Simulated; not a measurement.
# Monolayer YCl as photoemission might map it

A single sheet of YCl, cut from the crystal (space group R3̄m), with relaxed atoms (a = 3.752 Å in the plane). On the left, the states along lines of the zone; on the right, cuts at fixed wave vector, each scaled to its own maximum. Taken from a PBEsol calculation by the program (a plane-wave cutoff of 420 eV and 12 × 12 × 1 k-points). Zero is the Fermi level.

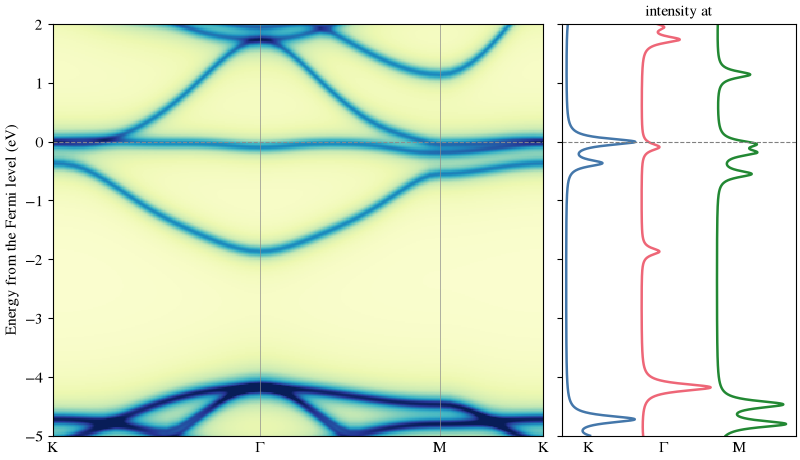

## Read from the plot

1. At which energies does the curve at M peak, counting down from zero?
2. Is this a metal or does it have a gap?

## Answers

1. At −0.05, −0.18 and −0.55 eV (and deeper ones).
2. Bands cross the Fermi level on this path, so the sheet is a metal in this calculation.

For this picture levels are drawn 140 meV wide (full width at half height), and joined by number between the computed points, so a crossing can look like a narrow gap; dark means much weight. Intensities here are pure spectral weight; light polarisation and matrix elements would change them. Photoemission itself sees only the part below zero. Whether YCl takes this crystal structure at room conditions isn't tested here. The run leaves spins out, which could split the bands at the Fermi level. Spin–orbit coupling is left out.

Cost of the run (SCF, states at listed k-points, fields at the nuclei and DOS, PBEsol, YCl, 4 atoms, k-mesh 12×12×1, cutoff 420 eV): 10 s of wall time on 2 threads of Arm Neoverse V2, shared host.
